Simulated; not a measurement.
# LiS+ (triplet): one geometry, many settings at distance S1–Li2 = 3.871 Å

What do other methods and options give for LiS+ (triplet) at this geometry, and how long do they take?

Program: an electronic-structure code, Gaussian basis. Level of theory: the settings change from run to run. These are calculated values, not measurements.

63 further runs of the same task are left out: 43 for a known fault of the program, 18 that didn't finish, 2 set aside as unsound or not needed. Runs told in other sessions of the task aren't counted.

## (1) What is computed

The geometry derives from a PBE0/def2-TZVP stationary point (not a proven minimum). One bond is set to the value named and the two fragments are kept rigid.

2 atoms, charge 1, spin multiplicity 3.

Atoms are counted from 1 here; the program's logs count them from 0.

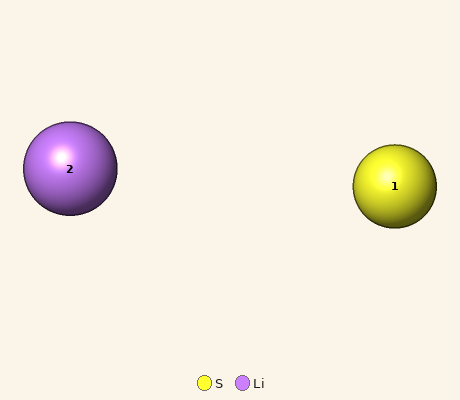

The geometry (sulfur yellow, lithium purple); atoms are numbered from 1 in the order of the file.

## (2) BCCD(T) on UHF/6-31G*

in.yaml reads:

```yaml
crystal:
  periodic: [false, false, false]
  atoms:
    - {symbol: S, position_ang: [0.000000, 0.000000, 0.000000]}
    - {symbol: Li, position_ang: [0.000000, 0.000000, 3.871000]}
basis:
  gaussian: {orbitals: "6-31G*", point_charges: [{charge: -0.50, position_ang: [4.953, 0.569, 0.993]}]}
total_charge: 1
magnetization: {spin_polarized: true, initial_magnetization: 2}
correlation: {method: bccd_t, electrons: outside_noble_gas, diis_vectors: 12}
accuracy: high
```

Command:

```console
$ dft run in.yaml --threads 1 --pin off --events-out ev --progress --plain --max-ram 2393MiB
```

Standard output:

```text
Functional definition: HF
  name "HF"
  cite "Fock, Z. Phys. 61, 126 (1930) doi:10.1007/BF01340294"
  parent pbe
  exchange = exact_x
  correlation = 0
542 factors; integrals over basis functions are off by at most 3.5e-9 eV
mean field evaluation 1: about -11013.6721 eV, gradient 9.5e0 eV
mean field evaluation 2: about -11013.6780 eV, gradient 9.5e0 eV
mean field evaluation 4: about -11014.3039 eV, gradient 5.7e-1 eV
mean field evaluation 8: about -11014.3087 eV, gradient 2.4e-3 eV
mean field evaluation 16: about -11014.2817 eV, gradient 2.0e0 eV
mean field evaluation 32: about -11012.4077 eV, gradient 5.6e0 eV
mean field evaluation 64: about -11013.9690 eV, gradient 3.3e-1 eV
mean field evaluation 96: about -11013.4587 eV, gradient 5.8e0 eV
mean field evaluation 128: about -11014.0194 eV, gradient 5.7e-2 eV
mean field evaluation 160: about -11013.2292 eV, gradient 6.9e0 eV
mean field evaluation 192: about -11014.1521 eV, gradient 2.6e0 eV
mean field -11014.30870531 eV, -404.7683791537 hartree, gradient 8.4e-9 eV, S^2 2.008569; 13 other end points of the search recorded, 0 dependent functions left out
determinant -11014.30870531 eV, -404.7683791537 hartree, with singles and doubles -11016.91359639 eV, -404.8641071350 hartree
determinant -11014.01946151 eV, -404.7577496401 hartree, with singles and doubles -11016.61738143 eV, -404.8532214361 hartree
determinant -11013.97009797 eV, -404.7559355632 hartree, with singles and doubles -11016.57007828 eV, -404.8514830774 hartree
determinant -11014.30870531 eV, -404.7683791537 hartree, with singles and doubles -11016.91980033 eV, -404.8643351258 hartree
determinant -11014.01946151 eV, -404.7577496401 hartree, with singles and doubles -11016.62069459 eV, -404.8533431924 hartree
determinant -11013.97009797 eV, -404.7559355632 hartree, with singles and doubles -11016.57338634 eV, -404.8516046464 hartree
6 core orbitals not correlated: weight in the atoms' cores, before any rotation towards them, 1.000 or more for the frozen orbitals, at most 0.000 for the correlated occupied ones
reference -11014.30870531 eV, -404.7683791537 hartree; 4, 2 occupied and 24, 26 virtual orbitals, 542 factors
second order -2.12815914 eV of doubles, -0.00000000 eV of singles
cycle   1  -2.61020779 eV  change    8.9e-4 eV  update   9.3e-4
cycle   2  -2.60986025 eV  change    3.5e-4 eV  update   2.0e-4
cycle   3  -2.60989443 eV  change   -3.4e-5 eV  update   8.6e-5
cycle   4  -2.60993925 eV  change   -4.5e-5 eV  update   3.2e-5
cycle   5  -2.60993690 eV  change    2.4e-6 eV  update   1.4e-5
cycle   6  -2.60993461 eV  change    2.3e-6 eV  update   7.8e-6
cycle   7  -2.60993568 eV  change   -1.1e-6 eV  update   5.1e-6
cycle   8  -2.60993747 eV  change   -1.8e-6 eV  update   3.8e-6
cycle   9  -2.60993772 eV  change   -2.4e-7 eV  update   3.2e-6
cycle  10  -2.60993729 eV  change    4.2e-7 eV  update   3.0e-6
cycle  11  -2.60993703 eV  change    2.6e-7 eV  update   2.7e-6
cycle  12  -2.60993758 eV  change   -5.5e-7 eV  update   1.8e-6
cycle  13  -2.60993746 eV  change    1.2e-7 eV  update   7.2e-7
cycle  14  -2.60993736 eV  change    9.8e-8 eV  update   2.2e-7
cycle  15  -2.60993730 eV  change    5.9e-8 eV  update   7.1e-8
cycle  16  -2.60993731 eV  change   -1.7e-9 eV  update   2.6e-8
cycle  17  -2.60993730 eV  change    9.5e-9 eV  update   1.2e-8
cycle  18  -2.60993732 eV  change   -2.1e-8 eV  update   3.6e-8
cycle  19  -2.60993732 eV  change   -6.6e-9 eV  update   1.0e-8
cycle  20  -2.60993732 eV  change  -9.8e-10 eV  update   2.6e-9
cycle  21  -2.60993733 eV  change  -2.0e-10 eV  update   1.1e-9
cycle  22  -2.60993733 eV  change   2.9e-11 eV  update  5.0e-10
perturbative correction -0.04168662 eV, -0.0015319549 hartree
Total energy: -11016.96032925 eV, -404.8658245362 hartree
```

Wall time 2.1 s (1 thread of Arm Neoverse V1, shared host).

From the report: ⟨S²⟩ of the determinant 2.009 (pure triplet: 2.00); correlation -2.6516 eV; largest double amplitude 0.04.

## (3) CCSD on ROHF/STO-3G

in.yaml reads:

```yaml
crystal:
  periodic: [false, false, false]
  atoms:
    - {symbol: S, position_ang: [0.000000, 0.000000, 0.000000]}
    - {symbol: Li, position_ang: [0.000000, 0.000000, 3.871000]}
basis:
  gaussian: {orbitals: STO-3G}
total_charge: 1
magnetization: {spin_polarized: false, initial_magnetization: 2}
correlation: {method: ccsd, electrons: valence, diis_vectors: 1}
accuracy: high
scf: {omitted_lower_state_checks: [cluster_reference]}
```

Same command.

Standard output:

```text
Functional definition: HF
  name "HF"
  cite "Fock, Z. Phys. 61, 126 (1930) doi:10.1007/BF01340294"
  parent pbe
  exchange = exact_x
  correlation = 0
these checks for a lower state are left out or cut short: cluster_reference
209 factors; integrals over basis functions are off by at most 8.5e-8 eV
mean field evaluation 1: about -10892.2597 eV, gradient 4.2e0 eV
mean field evaluation 2: about -10892.2619 eV, gradient 4.2e0 eV
mean field evaluation 4: about -10892.5906 eV, gradient 1.2e0 eV
mean field evaluation 8: about -10892.6243 eV, gradient 3.7e-3 eV
mean field evaluation 16: about -10892.0333 eV, gradient 9.1e-2 eV
mean field evaluation 32: about -10892.6237 eV, gradient 4.9e-2 eV
mean field -10892.62431969 eV, -400.2965604628 hartree, gradient 4.7e-9 eV, S^2 2.000000; 7 other end points of the search recorded, 0 dependent functions left out
5 core orbitals not correlated: weight in the atoms' cores, before any rotation towards them, 1.000 or more for the frozen orbitals, at most 0.000 for the correlated occupied ones
reference -10892.62431969 eV, -400.2965604628 hartree; 5, 3 occupied and 4, 6 virtual orbitals, 209 factors
second order -0.11253680 eV of doubles, -0.01811552 eV of singles
cycle   1  -0.14528170 eV  change   -1.3e-2 eV  update   6.5e-2
cycle   2  -0.19177039 eV  change   -4.6e-2 eV  update   4.0e-2
cycle   3  -0.20139591 eV  change   -9.6e-3 eV  update   3.2e-2
cycle   4  -0.22423218 eV  change   -2.3e-2 eV  update   2.2e-2
cycle   5  -0.23003564 eV  change   -5.8e-3 eV  update   1.8e-2
cycle   6  -0.24048554 eV  change   -1.0e-2 eV  update   1.2e-2
cycle   7  -0.24471921 eV  change   -4.2e-3 eV  update   1.0e-2
cycle   8  -0.25090975 eV  change   -6.2e-3 eV  update   7.8e-3
cycle   9  -0.25394905 eV  change   -3.0e-3 eV  update   6.6e-3
cycle  10  -0.25727555 eV  change   -3.3e-3 eV  update   5.4e-3
cycle  11  -0.25917696 eV  change   -1.9e-3 eV  update   4.7e-3
cycle  12  -0.26152893 eV  change   -2.4e-3 eV  update   4.1e-3
cycle  13  -0.26301763 eV  change   -1.5e-3 eV  update   3.7e-3
cycle  14  -0.26445635 eV  change   -1.4e-3 eV  update   3.3e-3
cycle  15  -0.26531255 eV  change   -8.6e-4 eV  update   2.9e-3
cycle  16  -0.26640703 eV  change   -1.1e-3 eV  update   2.6e-3
cycle  17  -0.26714841 eV  change   -7.4e-4 eV  update   2.4e-3
cycle  18  -0.26792929 eV  change   -7.8e-4 eV  update   2.1e-3
cycle  19  -0.26836086 eV  change   -4.3e-4 eV  update   1.9e-3
cycle  20  -0.26895209 eV  change   -5.9e-4 eV  update   1.7e-3
cycle  21  -0.26936558 eV  change   -4.1e-4 eV  update   1.5e-3
cycle  22  -0.26984847 eV  change   -4.8e-4 eV  update   1.4e-3
cycle  23  -0.27009924 eV  change   -2.5e-4 eV  update   1.2e-3
cycle  24  -0.27044994 eV  change   -3.5e-4 eV  update   1.1e-3
cycle  25  -0.27069823 eV  change   -2.5e-4 eV  update   9.9e-4
cycle  26  -0.27101166 eV  change   -3.1e-4 eV  update   8.9e-4
cycle  27  -0.27117000 eV  change   -1.6e-4 eV  update   7.9e-4
cycle  28  -0.27138734 eV  change   -2.2e-4 eV  update   7.2e-4
cycle  29  -0.27154005 eV  change   -1.5e-4 eV  update   6.4e-4
cycle  30  -0.27174499 eV  change   -2.0e-4 eV  update   5.8e-4
cycle  31  -0.27184951 eV  change   -1.0e-4 eV  update   5.1e-4
cycle  32  -0.27198738 eV  change   -1.4e-4 eV  update   4.6e-4
cycle  33  -0.27208154 eV  change   -9.4e-5 eV  update   4.1e-4
cycle  34  -0.27221430 eV  change   -1.3e-4 eV  update   3.8e-4
cycle  35  -0.27228489 eV  change   -7.1e-5 eV  update   3.3e-4
cycle  36  -0.27237390 eV  change   -8.9e-5 eV  update   3.0e-4
cycle  37  -0.27243196 eV  change   -5.8e-5 eV  update   2.7e-4
cycle  38  -0.27251675 eV  change   -8.5e-5 eV  update   2.4e-4
cycle  39  -0.27256486 eV  change   -4.8e-5 eV  update   2.2e-4
cycle  40  -0.27262313 eV  change   -5.8e-5 eV  update   1.9e-4
cycle  41  -0.27265898 eV  change   -3.6e-5 eV  update   1.7e-4
cycle  42  -0.27271236 eV  change   -5.3e-5 eV  update   1.6e-4
cycle  43  -0.27274500 eV  change   -3.3e-5 eV  update   1.4e-4
cycle  44  -0.27278367 eV  change   -3.9e-5 eV  update   1.3e-4
cycle  45  -0.27280597 eV  change   -2.2e-5 eV  update   1.1e-4
cycle  46  -0.27283934 eV  change   -3.3e-5 eV  update   1.0e-4
cycle  47  -0.27286109 eV  change   -2.2e-5 eV  update   9.0e-5
cycle  48  -0.27288703 eV  change   -2.6e-5 eV  update   8.1e-5
cycle  49  -0.27290105 eV  change   -1.4e-5 eV  update   7.2e-5
cycle  50  -0.27292186 eV  change   -2.1e-5 eV  update   6.5e-5
cycle  51  -0.27293609 eV  change   -1.4e-5 eV  update   5.8e-5
cycle  52  -0.27295348 eV  change   -1.7e-5 eV  update   5.2e-5
cycle  53  -0.27296249 eV  change   -9.0e-6 eV  update   4.7e-5
cycle  54  -0.27297546 eV  change   -1.3e-5 eV  update   4.2e-5
cycle  55  -0.27298460 eV  change   -9.1e-6 eV  update   3.8e-5
cycle  56  -0.27299632 eV  change   -1.2e-5 eV  update   3.4e-5
cycle  57  -0.27300215 eV  change   -5.8e-6 eV  update   3.0e-5
cycle  58  -0.27301030 eV  change   -8.2e-6 eV  update   2.7e-5
cycle  59  -0.27301605 eV  change   -5.7e-6 eV  update   2.4e-5
cycle  60  -0.27302381 eV  change   -7.8e-6 eV  update   2.2e-5
cycle  61  -0.27302766 eV  change   -3.9e-6 eV  update   1.9e-5
cycle  62  -0.27303288 eV  change   -5.2e-6 eV  update   1.8e-5
cycle  63  -0.27303645 eV  change   -3.6e-6 eV  update   1.6e-5
cycle  64  -0.27304147 eV  change   -5.0e-6 eV  update   1.4e-5
cycle  65  -0.27304408 eV  change   -2.6e-6 eV  update   1.3e-5
cycle  66  -0.27304741 eV  change   -3.3e-6 eV  update   1.1e-5
cycle  67  -0.27304964 eV  change   -2.2e-6 eV  update   1.0e-5
cycle  68  -0.27305292 eV  change   -3.3e-6 eV  update   9.2e-6
cycle  69  -0.27305471 eV  change   -1.8e-6 eV  update   8.1e-6
cycle  70  -0.27305688 eV  change   -2.2e-6 eV  update   7.3e-6
cycle  71  -0.27305825 eV  change   -1.4e-6 eV  update   6.6e-6
cycle  72  -0.27306036 eV  change   -2.1e-6 eV  update   5.9e-6
cycle  73  -0.27306156 eV  change   -1.2e-6 eV  update   5.3e-6
cycle  74  -0.27306300 eV  change   -1.4e-6 eV  update   4.7e-6
cycle  75  -0.27306386 eV  change   -8.5e-7 eV  update   4.2e-6
cycle  76  -0.27306520 eV  change   -1.3e-6 eV  update   3.8e-6
cycle  77  -0.27306600 eV  change   -8.0e-7 eV  update   3.4e-6
cycle  78  -0.27306690 eV  change   -9.1e-7 eV  update   3.0e-6
cycle  79  -0.27306744 eV  change   -5.4e-7 eV  update   2.7e-6
cycle  80  -0.27306831 eV  change   -8.7e-7 eV  update   2.5e-6
cycle  81  -0.27306890 eV  change   -5.9e-7 eV  update   2.2e-6
cycle  82  -0.27306951 eV  change   -6.1e-7 eV  update   2.0e-6
cycle  83  -0.27306983 eV  change   -3.2e-7 eV  update   1.7e-6
cycle  84  -0.27307038 eV  change   -5.5e-7 eV  update   1.6e-6
cycle  85  -0.27307072 eV  change   -3.3e-7 eV  update   1.4e-6
cycle  86  -0.27307112 eV  change   -4.0e-7 eV  update   1.3e-6
cycle  87  -0.27307134 eV  change   -2.2e-7 eV  update   1.1e-6
cycle  88  -0.27307164 eV  change   -3.0e-7 eV  update   1.0e-6
cycle  89  -0.27307169 eV  change   -5.5e-8 eV  update   8.9e-7
cycle  90  -0.27307196 eV  change   -2.7e-7 eV  update   8.1e-7
cycle  91  -0.27307212 eV  change   -1.6e-7 eV  update   7.2e-7
cycle  92  -0.27307233 eV  change   -2.1e-7 eV  update   6.4e-7
cycle  93  -0.27307241 eV  change   -7.9e-8 eV  update   5.7e-7
cycle  94  -0.27307257 eV  change   -1.5e-7 eV  update   5.1e-7
cycle  95  -0.27307269 eV  change   -1.3e-7 eV  update   4.6e-7
cycle  96  -0.27307284 eV  change   -1.5e-7 eV  update   4.1e-7
cycle  97  -0.27307289 eV  change   -5.4e-8 eV  update   3.6e-7
cycle  98  -0.27307299 eV  change   -9.2e-8 eV  update   3.3e-7
cycle  99  -0.27307307 eV  change   -8.1e-8 eV  update   2.9e-7
cycle 100  -0.27307317 eV  change   -1.0e-7 eV  update   2.6e-7
cycle 101  -0.27307321 eV  change   -3.6e-8 eV  update   2.3e-7
cycle 102  -0.27307326 eV  change   -5.6e-8 eV  update   2.1e-7
cycle 103  -0.27307331 eV  change   -4.8e-8 eV  update   1.9e-7
cycle 104  -0.27307338 eV  change   -7.0e-8 eV  update   1.7e-7
cycle 105  -0.27307341 eV  change   -2.6e-8 eV  update   1.5e-7
cycle 106  -0.27307344 eV  change   -3.5e-8 eV  update   1.3e-7
cycle 107  -0.27307347 eV  change   -2.8e-8 eV  update   1.2e-7
cycle 108  -0.27307351 eV  change   -4.5e-8 eV  update   1.1e-7
cycle 109  -0.27307353 eV  change   -1.9e-8 eV  update   9.4e-8
cycle 110  -0.27307356 eV  change   -2.2e-8 eV  update   8.4e-8
cycle 111  -0.27307357 eV  change   -1.6e-8 eV  update   7.5e-8
cycle 112  -0.27307360 eV  change   -2.8e-8 eV  update   6.8e-8
cycle 113  -0.27307361 eV  change   -1.4e-8 eV  update   6.0e-8
cycle 114  -0.27307363 eV  change   -1.5e-8 eV  update   5.4e-8
cycle 115  -0.27307364 eV  change   -9.3e-9 eV  update   4.8e-8
cycle 116  -0.27307365 eV  change   -1.6e-8 eV  update   4.3e-8
cycle 117  -0.27307366 eV  change   -1.0e-8 eV  update   3.8e-8
cycle 118  -0.27307367 eV  change   -9.9e-9 eV  update   3.4e-8
cycle 119  -0.27307368 eV  change   -5.4e-9 eV  update   3.0e-8
cycle 120  -0.27307369 eV  change   -9.4e-9 eV  update   2.8e-8
cycle 121  -0.27307370 eV  change   -7.2e-9 eV  update   2.5e-8
cycle 122  -0.27307370 eV  change   -6.9e-9 eV  update   2.2e-8
cycle 123  -0.27307371 eV  change   -3.2e-9 eV  update   1.9e-8
cycle 124  -0.27307371 eV  change   -5.5e-9 eV  update   1.8e-8
cycle 125  -0.27307372 eV  change   -4.7e-9 eV  update   1.6e-8
cycle 126  -0.27307372 eV  change   -5.0e-9 eV  update   1.4e-8
cycle 127  -0.27307372 eV  change   -1.9e-9 eV  update   1.2e-8
cycle 128  -0.27307373 eV  change   -3.2e-9 eV  update   1.1e-8
cycle 129  -0.27307373 eV  change   -2.9e-9 eV  update   1.0e-8
cycle 130  -0.27307373 eV  change   -3.5e-9 eV  update   9.0e-9
cycle 131  -0.27307373 eV  change   -1.2e-9 eV  update   7.9e-9
cycle 132  -0.27307374 eV  change   -2.0e-9 eV  update   7.1e-9
cycle 133  -0.27307374 eV  change   -1.7e-9 eV  update   6.4e-9
cycle 134  -0.27307374 eV  change   -2.4e-9 eV  update   5.8e-9
cycle 135  -0.27307374 eV  change  -8.6e-10 eV  update   5.0e-9
cycle 136  -0.27307374 eV  change   -1.2e-9 eV  update   4.6e-9
cycle 137  -0.27307374 eV  change  -9.9e-10 eV  update   4.1e-9
cycle 138  -0.27307375 eV  change   -1.5e-9 eV  update   3.7e-9
cycle 139  -0.27307375 eV  change  -6.4e-10 eV  update   3.2e-9
cycle 140  -0.27307375 eV  change  -7.6e-10 eV  update   2.9e-9
cycle 141  -0.27307375 eV  change  -5.7e-10 eV  update   2.6e-9
cycle 142  -0.27307375 eV  change  -9.6e-10 eV  update   2.3e-9
cycle 143  -0.27307375 eV  change  -4.8e-10 eV  update   2.1e-9
cycle 144  -0.27307375 eV  change  -4.9e-10 eV  update   1.8e-9
cycle 145  -0.27307375 eV  change  -3.3e-10 eV  update   1.6e-9
cycle 146  -0.27307375 eV  change  -5.7e-10 eV  update   1.5e-9
cycle 147  -0.27307375 eV  change  -3.5e-10 eV  update   1.3e-9
cycle 148  -0.27307375 eV  change  -3.3e-10 eV  update   1.2e-9
cycle 149  -0.27307375 eV  change  -1.9e-10 eV  update   1.0e-9
cycle 150  -0.27307375 eV  change  -3.3e-10 eV  update  9.5e-10
cycle 151  -0.27307375 eV  change  -2.5e-10 eV  update  8.4e-10
cycle 152  -0.27307375 eV  change  -2.3e-10 eV  update  7.5e-10
cycle 153  -0.27307375 eV  change  -1.1e-10 eV  update  6.7e-10
cycle 154  -0.27307375 eV  change  -1.9e-10 eV  update  6.0e-10
cycle 155  -0.27307375 eV  change  -1.6e-10 eV  update  5.4e-10
cycle 156  -0.27307375 eV  change  -1.7e-10 eV  update  4.8e-10
cycle 157  -0.27307375 eV  change  -6.7e-11 eV  update  4.2e-10
cycle 158  -0.27307375 eV  change  -1.1e-10 eV  update  3.9e-10
cycle 159  -0.27307375 eV  change  -1.0e-10 eV  update  3.5e-10
cycle 160  -0.27307375 eV  change  -1.2e-10 eV  update  3.1e-10
Total energy: -10892.89739345 eV, -400.3065957382 hartree
Checks for a lower state left out: cluster_reference
```

It took 0.42 s on 1 thread of Arm Neoverse V1, shared host.

From the report: correlation -0.2731 eV; T1 0.054; largest double amplitude 0.08.

## (4) MRCISD+Q(relaxed)(2,9)/6-31G

in.yaml reads:

```yaml
crystal:
  periodic: [false, false, false]
  atoms:
    - {symbol: S, position_ang: [0.000000, 0.000000, 0.000000]}
    - {symbol: Li, position_ang: [0.000000, 0.000000, 3.871000]}
basis:
  gaussian: {orbitals: 6-31G}
total_charge: 1
magnetization: {spin_polarized: false, initial_magnetization: 2}
hamiltonian: {pseudopotentials: {relativity: scalar}}
correlation: {method: fic_mrcisd_q_relaxed, electrons: all, active_space: {window: {electrons: 2, orbitals: 9}}}
accuracy: high
```

Same command.

Standard output:

```text
Functional definition: HF
  name "HF"
  cite "Fock, Z. Phys. 61, 126 (1930) doi:10.1007/BF01340294"
  parent pbe
  exchange = exact_x
  correlation = 0
428 factors; integrals over basis functions are off by at most 2.9e-9 eV
mean field evaluation 1: about -11038.7219 eV, gradient 9.8e0 eV
mean field evaluation 2: about -11038.7284 eV, gradient 9.7e0 eV
mean field evaluation 4: about -11039.1525 eV, gradient 5.3e-1 eV
mean field evaluation 8: about -11039.1560 eV, gradient 7.7e-4 eV
mean field evaluation 16: about -11038.8903 eV, gradient 7.7e-2 eV
mean field evaluation 32: about -11039.1560 eV, gradient 2.7e-2 eV
mean field -11039.15600616 eV, -405.6815006176 hartree, gradient 1.5e-8 eV, S^2 2.000000; 7 other end points of the search recorded, 0 dependent functions left out
reference -11039.15600616 eV, -405.6815006176 hartree; 10, 8 occupied and 12, 14 virtual orbitals, 428 factors
state -11039.18697447 eV, -405.6826386820 hartree
contracted CI cycle   1: correlation 0.00000000 eV, 0.0000000000 hartree, residual 7.52e0 eV
contracted CI cycle   2: correlation -0.67790170 eV, -0.0249124278 hartree, residual 1.56e0 eV
contracted CI cycle   3: correlation -0.71225924 eV, -0.0261750442 hartree, residual 3.97e-1 eV
contracted CI cycle   4: correlation -0.71601806 eV, -0.0263131785 hartree, residual 1.29e-1 eV
contracted CI cycle   5: correlation -0.71652368 eV, -0.0263317595 hartree, residual 6.41e-2 eV
contracted CI cycle   6: correlation -0.71657850 eV, -0.0263337743 hartree, residual 1.37e-2 eV
contracted CI cycle   7: correlation -0.71658255 eV, -0.0263339230 hartree, residual 4.95e-3 eV
contracted CI cycle   8: correlation -0.71658286 eV, -0.0263339345 hartree, residual 8.88e-4 eV
contracted CI cycle   9: correlation -0.71658288 eV, -0.0263339350 hartree, residual 2.47e-4 eV
contracted CI cycle  10: correlation -0.71658288 eV, -0.0263339350 hartree, residual 8.24e-5 eV
contracted CI cycle  11: correlation -0.71658288 eV, -0.0263339350 hartree, residual 2.72e-5 eV
contracted CI cycle  12: correlation -0.71658288 eV, -0.0263339350 hartree, residual 1.08e-5 eV
state -11039.18697447 eV, -405.6826386820 hartree; corrected -11039.91792650 eV, -405.7095006736 hartree
state -11039.18697419 eV, -405.6826386718 hartree
contracted CI cycle   1: correlation -0.00000000 eV, -0.0000000000 hartree, residual 7.52e0 eV
contracted CI cycle   2: correlation -0.67778519 eV, -0.0249081464 hartree, residual 1.56e0 eV
contracted CI cycle   3: correlation -0.71221443 eV, -0.0261733977 hartree, residual 4.00e-1 eV
contracted CI cycle   4: correlation -0.71600764 eV, -0.0263127956 hartree, residual 1.30e-1 eV
contracted CI cycle   5: correlation -0.71652352 eV, -0.0263317538 hartree, residual 6.49e-2 eV
contracted CI cycle   6: correlation -0.71657891 eV, -0.0263337892 hartree, residual 1.36e-2 eV
contracted CI cycle   7: correlation -0.71658279 eV, -0.0263339317 hartree, residual 4.56e-3 eV
contracted CI cycle   8: correlation -0.71658306 eV, -0.0263339416 hartree, residual 8.58e-4 eV
contracted CI cycle   9: correlation -0.71658307 eV, -0.0263339421 hartree, residual 2.40e-4 eV
contracted CI cycle  10: correlation -0.71658307 eV, -0.0263339421 hartree, residual 8.35e-5 eV
contracted CI cycle  11: correlation -0.71658307 eV, -0.0263339421 hartree, residual 2.84e-5 eV
contracted CI cycle  12: correlation -0.71658307 eV, -0.0263339421 hartree, residual 1.09e-5 eV
state -11039.18697419 eV, -405.6826386718 hartree; corrected -11039.91792712 eV, -405.7095006964 hartree
state -11039.18697419 eV, -405.6826386718 hartree; corrected -11039.91792712 eV, -405.7095006964 hartree
WARN: 5 active orbitals are nearly empty or full. The corrections depend on them more than the energy does, and are more stable in an active space without them
WARN: the results are in doubt because another end's mean lies 0.000 eV lower, and its corrected mean 0.000 eV higher
Total energy: -11039.91792712 eV, -405.7095006964 hartree
Relativity: scalar
In doubt: another end's mean lies 0.000 eV lower, and its corrected mean 0.000 eV higher
```

Wall time 6.5 s (1 thread of Arm Neoverse V1, shared host); peak memory 0.32 GiB.

From the report: 18 determinants; active occupations 1.00, 1.00, 0.00, 0.00, 0.00, 0.00, 0.00, 0.00, 0.00. Mind the lines of doubt at the end of the log.

(Continued in part 2 of 2.)
